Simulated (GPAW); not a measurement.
# LiMg: near-edge structure at the Mg K edge

LiMg, hexagonal, space group P6̄m2 (No. 187), with a = 3.108 Å and c = 5.025 Å. Nearest to the absorbing atom are six Li at 3.09 Å and six Mg at 3.11 Å. The Mg K edge was computed with LDA in GPAW, from dipole transitions into the empty bands. One of the 8 atoms of the repeated cell carries a core hole, and the excited electron sits in the lowest empty state. Each line is drawn as a Gaussian of 0.9 eV full width that widens to 3.5 eV at 25 eV.

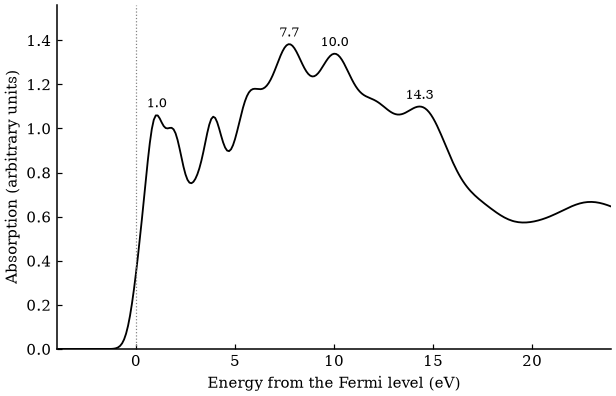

## Questions

1. At what energy does the curve first reach half of its greatest height?
2. Which states does this edge probe?

## Answers

1. At about 0.4 eV.
2. The curve maps the empty p states around the Mg atom, as the electron comes from a 1s level.

With holes 5.9 Å apart the shape may not be converged with the size of the cell. Whether LiMg takes this structure at room conditions isn't tested here.

Measured cost of the runs behind these results (GPAW, LDA, LiMg, cutoff 500 eV), all on 4 MPI ranks of Intel Xeon Platinum 8488C (Sapphire Rapids), shared host:

| run | atoms | k-mesh | spectrum's k-mesh | empty bands | core hole | wall time |
| --- | --- | --- | --- | --- | --- | --- |
| SCF | 2 | 9×9×5 | – | – | – | 7.4 s |
| core-level spectrum | 8 | 4×4×4 | 5×5×5 | 103 | XCH | 86 s |
